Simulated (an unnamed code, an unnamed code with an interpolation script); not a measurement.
## Cs2GeF6 (Fm-3m): what limits a Wannier interpolation of GW

How do the Wannier model and the GW settings move the interpolated bands of Cs2GeF6 (Fm-3m)?

Method: maximally localised Wannier functions, LDA, plane waves, PAW; PAW set soft_1, in the unnamed code.

The database entry behind the starting cell is an old determination (1927), so it need not match the best structure at ambient conditions.

**1. The starting structure**

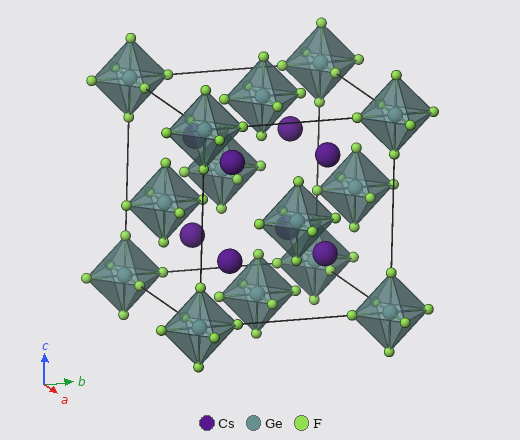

The cell as given, slightly off an axis (caesium purple, germanium teal, fluorine green). This picture shows the conventional cell, with its axes. Some periodic images of atoms are drawn too.

The cell and positions come from the Crystallography Open Database and are kept as given unless a step says otherwise. Spin-orbit coupling is left out unless a step names it.

**2. Wannier model on 8×8×8**

Localised functions give a small Hamiltonian that interpolates between mesh points at no cost.

input.yaml

```yaml
crystal:
  lattice:
    - [0.0, 4.495, 4.495]
    - [4.495, 0.0, 4.495]
    - [4.495, 4.495, 0.0]
  atoms:
    - { symbol: Cs, position: [0.25, 0.25, 0.25] }
    - { symbol: Cs, position: [0.75, 0.75, 0.75] }
    - { symbol: Ge, position: [0.0, 0.0, 0.0] }
    - { symbol: F, position: [0.8, 0.2, 0.2] }
    - { symbol: F, position: [0.2, 0.8, 0.2] }
    - { symbol: F, position: [0.2, 0.8, 0.8] }
    - { symbol: F, position: [0.8, 0.2, 0.8] }
    - { symbol: F, position: [0.2, 0.2, 0.8] }
    - { symbol: F, position: [0.8, 0.8, 0.2] }
kpoints:
  mp_grid: { grid: [4, 4, 4] }
hamiltonian:
  xc: lda
  pseudopotentials: { kind: paw, paw: { folder: soft_1 }, xc_functional: pbe }
scf:
  occupations: { method: fixed }
  n_extra_bands: 96
output:
  wannier:
    kmesh: [8, 8, 8]
    projections:
      - { species: Cs, l: s, shell: 6 }
      - { species: Cs, l: p, shell: 5 }
      - { species: F, l: p, shell: 2 }
      - { species: Ge, l: s, shell: 4 }
    minimise: true
    write_hr: true
    seedname: w
    conv_tol: 1.0e-06
    max_iter: 20000
    stability_check: false
    disentanglement:
      window: [-4.08, 15.14]
      frozen_window: [-4.08, 9.01]
      conv_tol: 1.0e-08
```

On the command line:

```bash
dft run input.yaml --threads 2 --pin off --max-ram 92160MiB --backend cuda --events-out ev --progress --plain --runs-dir out --devices 1 --max-vram 13GiB
```

Numbers of over 12 decimals in the logs are rounded to 6 here.

The log of the run:

```text
scf.n_extra_bands = 96 over 37 filled bands (N_el = 74.0): the run solves 133 bands
GPUs: using 1 of 1 available (devices: 1).
Engine: dft, x86_64-unknown-linux-gnu
Pseudopotentials: kind: paw
Pseudopotential: Cs, paw, valence charge 9, recommended cutoff 420 eV (normal), soft_1/Cs.paw
Pseudopotential: Ge, paw, valence charge 14, recommended cutoff 420 eV (normal), soft_1/Ge.paw
Pseudopotential: F, paw, valence charge 7, recommended cutoff 420 eV (normal), soft_1/F.paw
Functional definition: SPW92
  exchange = slater_x
  correlation = pw_c
device memory: the entry about to start is reckoned to put 3.4 GiB on a device that reports 37.2 GiB free (of which the cap on the GPU budget leaves the run 13.0 GiB)
GPU FFT provider: cuFFT
GPU libraries: cuBLAS 13.8.2, cuFFT 12.4.0, cuSOLVER 12.3.4
Crystal: 9 atoms, lattice volume = 181.643 Å³
Basis set: ecut = 420 eV, 3527 PW (Γ)
Bands: 133, of which v1, the nominal top of the filled ones, is band 37 counted from 1 (36 counted from 0)
Symmetry: 48 space group operations
Space group: Fm-3m (ITA 225), of the structure as read, at distance tolerance 5.7e-5 Å
k-points: 8 of 64
Non-local potential: Cs, projectors of the file, l = 0: 3, l = 1: 2, l = 2: 2, l = 3: 2
Non-local potential: Ge, projectors of the file, l = 0: 2, l = 1: 2, l = 2: 3, l = 3: 1
Non-local potential: F, projectors of the file, l = 0: 2, l = 1: 2, l = 2: 1
PAW form: soft (Blöchl's): semilocal exchange-correlation on the pseudo side does not see the compensation charge
PAW frozen core: Cs, regenerated for the run's functional, and the local potential with it (the file was generated under x = pbe(κ = 0.804, μ = 0.219515), c = pbe(β = 0.066725))
PAW frozen core: Ge, regenerated for the run's functional, and the local potential with it (the file was generated under x = pbe(κ = 0.804, μ = 0.219515), c = pbe(β = 0.066725))
PAW frozen core: F, regenerated for the run's functional, and the local potential with it (the file was generated under x = pbe(κ = 0.804, μ = 0.219515), c = pbe(β = 0.066725))
PAW one-centre angular grid: Cs, 194 points (default); XC on 64 Gauss nodes
PAW one-centre angular grid: Ge, 590 points (default); XC on 64 Gauss nodes
PAW one-centre angular grid: F, 110 points (default); XC on 64 Gauss nodes
Initial density: superposition of atomic densities (chi_scale 0.1, normalization cell, long waves kept (reshape's long-wave potential 0.00 eV rms))
Initial wavefunctions: pseudopotential atomic-orbital guess
GPU buffer pool allocated for 91125 grid points (all kernels)
GPU transforms: local potential and band sums: pruned to the plane-wave sphere, on 45×45×45
Functional: x = slater, c = lda
[...]
SCF iter   6: F=—  HF=-19996.721153 eV  |F-HF|=—  |Δ(HF+E_count)|=   4.55e-5  Δρ=2.70e-4  dr2=1.12e-4  ethr=1.36e-6  ⟨swp⟩=2.0  Hψ=879  notcnv=0  defer=749
SCF iter   7: F=—  HF=-19996.721046 eV  |F-HF|=—  |Δ(HF+E_count)|=   1.06e-4  Δρ=4.64e-5  dr2=7.54e-6  ethr=1.52e-7  ⟨swp⟩=2.0  Hψ=648  notcnv=0  defer=724
SCF iter   8: F=—  HF=-19996.721430 eV  |F-HF|=—  |Δ(HF+E_count)|=   3.84e-4  Δρ=1.11e-5  dr2=3.07e-7  ethr=1.02e-8  ⟨swp⟩=2.0  Hψ=854  notcnv=0  defer=717
SCF iter   9: F=-19996.721431 eV  HF=-19996.721431 eV  |F-HF|=7.93e-9  |Δ(HF+E_count)|=   8.31e-7  Δρ=1.38e-6  dr2=2.90e-9  ethr=1.35e-10  ⟨swp⟩=14.5  Hψ=9553  notcnv=0
SCF 1 converged in 9 iterations: F = -19996.721431 eV  dr2 = 2.90e-9
[...]
device memory: the entry about to start is reckoned to put 4.1 GiB (of the 4.2 GiB reckoned in all, the device holds 0.1 GiB already) on a device that reports 37.0 GiB free (of which the cap on the GPU budget leaves the run 12.9 GiB)
NSCF: frozen V_eff on 8 k-points
[...]
device memory: the entry about to start is reckoned to put 3.0 GiB on a device that reports 37.1 GiB free (of which the cap on the GPU budget leaves the run 13.0 GiB)
NSCF: frozen V_eff on 32 k-points
the Wannier pass solved 32 of the 512 points of its mesh, and has the states at the others by symmetry: states obtained by the crystal's operations at points that were solved too leave a residual of 3.32e-13 eV (read by the count's bands and the next), within 5.56e-6 eV
SCF converged after 9 iterations
Free energy (F): -19996.721431 eV
Harris-Foulkes:  -19996.721431 eV  (|F-HF|=7.93e-9)
Internal energy: -19996.721431 eV  (E = F + TS)
E sigma→0 (E₀):  -19996.721431 eV
Fermi energy:    0.392729 eV
--- Per-component energies (eV) ---
  E_band       = -591.032052
  E_kinetic    = 1562.457372
  E_local      = -9046.352698  (includes V_loc(G=0)·N_el)
  E_nonlocal   = 818.252482
  E_hartree    = 3889.019585
  E_xc         = -878.020213
  E_vxc        = -925.366938  (∫ρ·V_xc dr)
  E_paw        = -12891.075147  (= ΣΔE_a)
  E_vpaw       = -778.066199  (= ΣTr[D̂ρ^β])
  E_aug_tail   = 0.004163  (compensation charges beyond the density's cutoff)
  E_ewald      = -3454.135931
  E_core_change = 3.128956  (= ΣΔE_core)
  E_smearing   = -0.000000  (= −TS)
  E_closure    = -0.000000  (closes the sum)
  Σ components = -19996.721431   (vs F -19996.721431, Δ=0.00e0)
--- Band table (eV; the first three rows and the last of 8) ---
  k-point 0: bands = [... 33 lower, -0.0794, 0.3927, 0.3927, 0.3927, 6.7056, 9.0616, 9.0616, 9.6668, ... 92 higher]
  k-point 1: bands = [... 33 lower, -0.0756, 0.3717, 0.3812, 0.3812, 7.2548, 9.4259, 9.4878, 9.4878, ... 92 higher]
  k-point 2: bands = [... 33 lower, -0.0480, 0.3495, 0.3656, 0.3656, 8.0292, 8.9996, 10.3190, 10.3190, ... 92 higher]
  k-point 7: bands = [... 33 lower, -0.1222, 0.3194, 0.3612, 0.3612, 8.3490, 9.5115, 9.7183, 9.7183, ... 92 higher]
Wannier search: line search 1 of at most 20000: gauge-dependent spread (as the search counts it) 6.3686477 Å², largest recent change 2.0e0 Å² against conv_tol 1.0e-6 Å², 0 stops escaped
Wannier search: line search 100 of at most 20000: gauge-dependent spread (as the search counts it) 3.6134140 Å², largest recent change 2.4e-4 Å² against conv_tol 1.0e-6 Å², 0 stops escaped
```

Run time: 34 s. Hardware: 1 × NVIDIA H100 80GB HBM3 (shared by 6 runs) with 2 threads of AMD EPYC 7R13 (Zen 3), shared host; peak memory 2.2 GiB; 43 s of CPU time.

Numbers from this step:

```
gauge-invariant spread     : 51.33 Å²
diagonal spread            : 0.01968 Å²
off-diagonal spread        : 3.591 Å²
total spread               : 54.94 Å²
least projectability       : 0.002478
localisation steps         : 184
disentanglement steps      : 181
r.m.s. interpolation error : 0.001074 eV
r.m.s. error near the gap  : 0.001357 eV
```

Near the gap the model misses directly solved bands by 1.4 meV r.m.s. and by 30 meV at most in the window tested. This tests the starting bands, not the corrections carried with them.

**3. Wannier model on 4×4×4**

input.yaml: that of step 2 with these lines changed.

```diff
@@ -25,3 +25,3 @@
   wannier:
-    kmesh: [8, 8, 8]
+    kmesh: [4, 4, 4]
     projections:
```

The log of the run:

```text
[...]
GPUs: using 1 of 1 available (devices: 1).
[...]
GPU FFT provider: cuFFT
GPU libraries: cuBLAS 13.8.2, cuFFT 12.4.0, cuSOLVER 12.3.4
Crystal: 9 atoms, lattice volume = 181.643 Å³
Basis set: ecut = 420 eV, 3527 PW (Γ)
Bands: 133, of which v1, the nominal top of the filled ones, is band 37 counted from 1 (36 counted from 0)
Symmetry: 48 space group operations
[...]
k-points: 8 of 64
[...]
GPU buffer pool allocated for 91125 grid points (all kernels)
[...]
SCF iter   1: F=—  HF=-20003.638233 eV  |F-HF|=—  |Δ(HF+E_count)|=         —  Δρ=1.14e-1  dr2=1.91e1  ethr=3.10e-3  ⟨swp⟩=4.1  Hψ=3829  notcnv=0  defer=737
[...]
SCF iter   9: F=-19996.721431 eV  HF=-19996.721431 eV  |F-HF|=7.93e-9  |Δ(HF+E_count)|=   8.31e-7  Δρ=1.38e-6  dr2=2.90e-9  ethr=1.35e-10  ⟨swp⟩=14.5  Hψ=9553  notcnv=0
SCF 1 converged in 9 iterations: F = -19996.721431 eV  dr2 = 2.90e-9
[...]
NSCF: frozen V_eff on 8 k-points
[...]
SCF converged after 9 iterations
Free energy (F): -19996.721431 eV
[...]
Internal energy: -19996.721431 eV  (E = F + TS)
E sigma→0 (E₀):  -19996.721431 eV
Fermi energy:    0.392729 eV
[...]
--- Band table (eV; the first three rows and the last of 8) ---
  k-point 0: bands = [... 33 lower, -0.0794, 0.3927, 0.3927, 0.3927, 6.7056, 9.0616, 9.0616, 9.6668, ... 92 higher]
  k-point 1: bands = [... 33 lower, -0.0756, 0.3717, 0.3812, 0.3812, 7.2548, 9.4259, 9.4878, 9.4878, ... 92 higher]
  k-point 2: bands = [... 33 lower, -0.0480, 0.3495, 0.3656, 0.3656, 8.0292, 8.9996, 10.3190, 10.3190, ... 92 higher]
  k-point 7: bands = [... 33 lower, -0.1222, 0.3194, 0.3612, 0.3612, 8.3490, 9.5115, 9.7183, 9.7183, ... 92 higher]
[...]
```

Wall time 9.2 s (1 × NVIDIA H100 80GB HBM3 (shared by 6 runs) with 2 threads); peak memory 1.1 GiB.

Numbers from this step:

```
gauge-invariant spread     : 46.63 Å²
diagonal spread            : 0.05170 Å²
off-diagonal spread        : 4.222 Å²
total spread               : 50.90 Å²
least projectability       : 0.002478
localisation steps         : 52
disentanglement steps      : 53
r.m.s. interpolation error : 0.004284 eV
r.m.s. error near the gap  : 0.005344 eV
```

Near the gap the model misses directly solved bands by 5.3 meV r.m.s. and by 83 meV at most in the window tested. This tests the starting bands, not the corrections carried with them.

Frozen up to 8.61 eV; above it the model need not follow the bands. Electronic bands along the path, in eV, zero at the valence-band top; v1 is the highest filled band, c1 the lowest empty one:

| point | v4 | v3 | v2 | v1 | c1 | c2 | c3 | c4 |
| --- | --- | --- | --- | --- | --- | --- | --- | --- |
| Γ | -0.47 | 0.00 | 0.00 | 0.00 | 6.31 | 9.66 | 12.44 | 14.01 |
| X | -0.43 | -0.06 | -0.06 | -0.01 | 7.93 | 9.16 | 10.34 | 10.45 |
| U | -0.45 | -0.06 | -0.06 | -0.02 | 7.94 | 9.66 | 10.13 | 10.64 |
| jump to K | -0.45 | -0.06 | -0.06 | -0.02 | 7.94 | 9.66 | 10.13 | 10.64 |
| Γ | -0.47 | 0.00 | 0.00 | 0.00 | 6.31 | 9.66 | 12.44 | 14.01 |
| L | -0.44 | -0.04 | -0.03 | -0.03 | 7.64 | 8.61 | 10.55 | 11.32 |
| W | -0.52 | -0.07 | -0.03 | -0.03 | 7.96 | 9.89 | 9.89 | 10.71 |
| X | -0.43 | -0.06 | -0.06 | -0.01 | 7.93 | 9.16 | 10.34 | 10.45 |

The same for Kohn-Sham, solved directly:

```
point     v4     v3     v2     v1    c1    c2    c3    c4
    Γ  -0.47   0.00   0.00   0.00  6.31  8.67  8.67  9.27
    X  -0.43  -0.06  -0.06  -0.01  7.93  8.89  8.95  9.30
    U  -0.45  -0.06  -0.06  -0.02  7.92  9.03  9.26  9.48
    K  -0.45  -0.06  -0.06  -0.02  7.92  9.03  9.26  9.48
    Γ  -0.47   0.00   0.00   0.00  6.31  8.67  8.67  9.27
    L  -0.44  -0.04  -0.03  -0.03  7.64  8.61  9.93  9.93
    W  -0.51  -0.07  -0.03  -0.03  7.96  9.12  9.33  9.33
    X  -0.43  -0.06  -0.06  -0.01  7.93  8.89  8.95  9.30
```

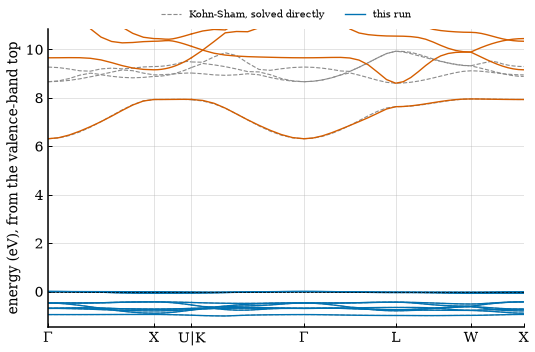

Electronic bands along the path; lines of filled and empty bands in two colours; dashed: Kohn-Sham, solved directly.

**4. A faulty Wannier input**

input.yaml: that of step 3 with these lines changed.

```diff
@@ -39,3 +39,3 @@
       window: [-4.08, 15.14]
-      frozen_window: [-4.08, 9.01]
+      frozen_window: [-4.08, 14.64]
       conv_tol: 1.0e-08
```

The log of the run:

```text
scf.n_extra_bands = 96 over 37 filled bands (N_el = 74.0): the run solves 133 bands
GPUs: using 1 of 1 available (devices: 1).
Engine: dft, x86_64-unknown-linux-gnu
Pseudopotentials: kind: paw
Pseudopotential: Cs, paw, valence charge 9, recommended cutoff 420 eV (normal), soft_1/Cs.paw
Pseudopotential: Ge, paw, valence charge 14, recommended cutoff 420 eV (normal), soft_1/Ge.paw
Pseudopotential: F, paw, valence charge 7, recommended cutoff 420 eV (normal), soft_1/F.paw
Functional definition: SPW92
  exchange = slater_x
  correlation = pw_c
device memory: the entry about to start is reckoned to put 3.4 GiB on a device that reports 40.1 GiB free (of which the cap on the GPU budget leaves the run 13.0 GiB)
GPU FFT provider: cuFFT
GPU libraries: cuBLAS 13.8.2, cuFFT 12.4.0, cuSOLVER 12.3.4
Crystal: 9 atoms, lattice volume = 181.643 Å³
Basis set: ecut = 420 eV, 3527 PW (Γ)
Bands: 133, of which v1, the nominal top of the filled ones, is band 37 counted from 1 (36 counted from 0)
Symmetry: 48 space group operations
Space group: Fm-3m (ITA 225), of the structure as read, at distance tolerance 5.7e-5 Å
k-points: 8 of 64
Non-local potential: Cs, projectors of the file, l = 0: 3, l = 1: 2, l = 2: 2, l = 3: 2
Non-local potential: Ge, projectors of the file, l = 0: 2, l = 1: 2, l = 2: 3, l = 3: 1
Non-local potential: F, projectors of the file, l = 0: 2, l = 1: 2, l = 2: 1
PAW form: soft (Blöchl's): semilocal exchange-correlation on the pseudo side does not see the compensation charge
[...]
NSCF: frozen V_eff on 11 k-points
the Wannier pass solved 11 of the 64 points of its mesh, and has the states at the others by symmetry: states obtained by the crystal's operations at points that were solved too leave a residual of 3.37e-13 eV (read by the count's bands and the next), within 6.67e-6 eV
SCF converged after 9 iterations
Free energy (F): -19996.721431 eV
Harris-Foulkes:  -19996.721431 eV  (|F-HF|=7.93e-9)
Internal energy: -19996.721431 eV  (E = F + TS)
E sigma→0 (E₀):  -19996.721431 eV
Fermi energy:    0.392729 eV
--- Per-component energies (eV) ---
  E_band       = -591.032052
  E_kinetic    = 1562.457372
  E_local      = -9046.352698  (includes V_loc(G=0)·N_el)
  E_nonlocal   = 818.252482
  E_hartree    = 3889.019585
  E_xc         = -878.020213
  E_vxc        = -925.366938  (∫ρ·V_xc dr)
  E_paw        = -12891.075147  (= ΣΔE_a)
  E_vpaw       = -778.066199  (= ΣTr[D̂ρ^β])
  E_aug_tail   = 0.004163  (compensation charges beyond the density's cutoff)
  E_ewald      = -3454.135931
  E_core_change = 3.128956  (= ΣΔE_core)
  E_smearing   = -0.000000  (= −TS)
  E_closure    = -0.000000  (closes the sum)
  Σ components = -19996.721431   (vs F -19996.721431, Δ=0.00e0)
--- Band table (eV; the first three rows and the last of 8) ---
  k-point 0: bands = [... 33 lower, -0.0794, 0.3927, 0.3927, 0.3927, 6.7056, 9.0616, 9.0616, 9.6668, ... 92 higher]
  k-point 1: bands = [... 33 lower, -0.0756, 0.3717, 0.3812, 0.3812, 7.2548, 9.4259, 9.4878, 9.4878, ... 92 higher]
  k-point 2: bands = [... 33 lower, -0.0480, 0.3495, 0.3656, 0.3656, 8.0292, 8.9996, 10.3190, 10.3190, ... 92 higher]
  k-point 7: bands = [... 33 lower, -0.1222, 0.3194, 0.3612, 0.3612, 8.3490, 9.5115, 9.7183, 9.7183, ... 92 higher]
WARN: one of the run's output files is refused, and neither it nor the files that depend on it are written in full: <dir> frozen window holds 40 > num_wann = 27 bands at ik = 0 (ik counts from 0, the k-points of the .win, .mmn and .eig files from 1)
```

Run time: 9.2 s. Hardware: 1 × NVIDIA H100 80GB HBM3 (shared by 6 runs) with 2 threads; peak memory 1.1 GiB.

The run ended with an error after its SCF cycle had converged; no result of it is taken.

The fault put into this input: a frozen window with more states than functions.

**5. G0W0: 4×4×4 mesh, 757 empty bands, screening to 150 eV, PAW set soft_1 files**

G0W0 replaces the xc potential by the self-energy, built once from these orbitals. Only a window of levels is corrected, while the sums run over the empty bands that the input names.

This step: G0W0 on LDA, plane waves, PAW; PAW set soft_1.

input.yaml, the sections that differ from step 4:

```yaml
scf:
  occupations: { method: fixed }
gw:
  n_empty_bands: 757
  ecut_chi: 150.0
  qp_bands: [v23, c2]
  screening: { model: contour_deformation }
# crystal, kpoints, hamiltonian: as in step 4
# output: removed
```

The log of the run:

```text
GPUs: using 1 of 1 available (devices: 1).
[...]
GPU FFT provider: cuFFT
GPU libraries: cuBLAS 13.8.2, cuFFT 12.4.0, cuSOLVER 12.3.4
Crystal: 9 atoms, lattice volume = 181.643 Å³
Basis set: ecut = 420 eV, 3527 PW (Γ)
Bands: 46, of which v1, the nominal top of the filled ones, is band 37 counted from 1 (36 counted from 0)
Symmetry: 48 space group operations
[...]
k-points: 8 of 64
[...]
0    22     -2.4966   -27.1939     4.0450   -20.9164  0.8046    -4.7857    -4.7290  root
[...]
7    36      0.3612   -31.8112     5.6428   -23.9705  0.7893    -1.8891    -1.8366  root
     7    37      0.3612   -31.8112     5.6428   -23.9705  0.7893    -1.8891    -1.8366  root
     7    38      8.3490   -16.0730    -3.5215   -22.3049  0.8414    11.1030    11.0593  root
     7    39      9.5115    -4.6214    -2.8581    -8.9249  0.8870    10.9682    10.9569  root
[key lines of the parts left out:]
SCF converged after 10 iterations
Free energy (F): -19996.721431 eV
Fermi energy:    0.392721 eV
```

Wall time 59 s (1 × NVIDIA H100 80GB HBM3 (shared by 6 runs) with 2 threads); peak memory 2.1 GiB; 90 s of CPU time.

The G0W0 gap on the mesh is 10.352 eV.

(Continued in part 2 of 2.)

[Paths, hosts, dates, memory and timing lines, banners, echoed tables and standing remarks are left out of the program output.]

[Logs are printed without paths, hosts, clocks, repeated set-up lines and the standing remarks that a program may print on its own settings, such as how far it seeks lower states.]

[Runs of the session that timed out or met a known fault of the program may be left out.]

[Hosts, paths, dates, database ids (printed as entryN), source tags and the programs' standing remarks are cut or masked in the printed files.]
